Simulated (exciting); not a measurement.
# X-ray absorption near the Mg K edge of Rb₂MgF₄: the core exciton

Rb₂MgF₄, tetragonal, space group I4/mmm (No. 139), a = 4.045 Å and c = 13.772 Å. The absorbing Mg atom has six F at 2.00 to 2.02 Å as nearest neighbours. The all-electron program exciting solved the Bethe–Salpeter equation for the Mg K edge on LDA bands, with 48 empty bands on 3 × 3 × 3 k-points and a Lorentzian half width of 0.45 eV. One curve leaves out the interaction between the excited electron and the core hole.

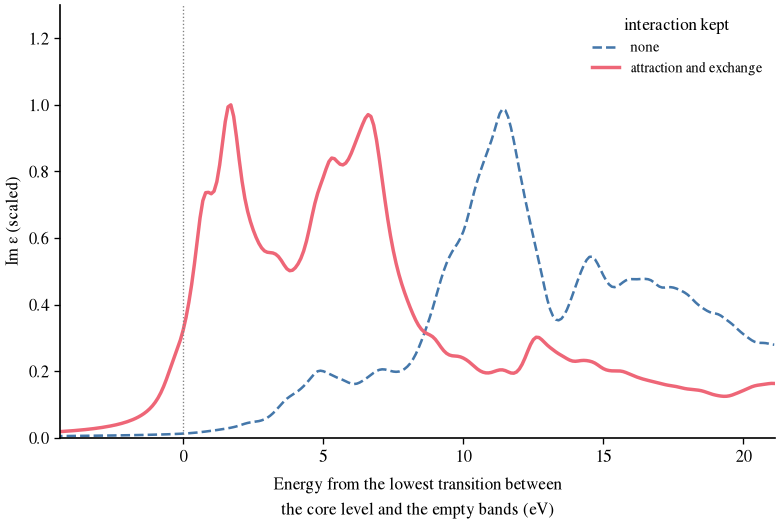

In the range drawn the curve without any interaction is highest at 11.4 eV, the one with the full interaction at 1.7 and 6.6 eV. Of the absorption drawn, the part below 3 eV rises from 2 to 28 %: the attraction between the electron and the hole moves weight down. The first bright line lies 0.5 eV below the plot's zero: there the electron is bound to the core hole, though the broadening merges the line with its neighbours. On 27 k-points such energies aren't converged. Leaving out the exchange part of the interaction changes the curve by at most 1 % of its height. With 27 k-points the small features at higher energy aren't all real. The computed onset is no measured edge energy, so only energy differences are shown. Whether Rb₂MgF₄ takes this structure at room conditions isn't tested here.

Wall times in the study that this comes from, which may hold more runs than are used here (exciting, LDA, LAPW, Rb2MgF4, 7 atoms), on shared hosts:

| run | k-mesh | empty bands | hardware | runs | wall time |
| --- | --- | --- | --- | --- | --- |
| SCF | 3×3×4 | – | 4 MPI ranks of Intel Xeon at 2.50GHz (Skylake/Cascade Lake) | 2 | 5.1 to 6 min each |
| core-level BSE | 3×3×3 | 48 | 4 MPI ranks of Intel Xeon at 2.50GHz (Skylake/Cascade Lake) | 1 | 80 min |
| independent-particle core spectrum, from stored matrix elements | 3×3×3 | 48 | 4 threads of Intel Xeon at 2.50GHz (Skylake/Cascade Lake) | 1 | 6 s |
| core-level BSE without exchange, from stored matrix elements | 3×3×3 | 48 | 4 threads of Intel Xeon at 2.50GHz (Skylake/Cascade Lake) | 1 | 96 s |

Each time is that of one step. Some steps read the files of earlier runs, which need not all be listed here.
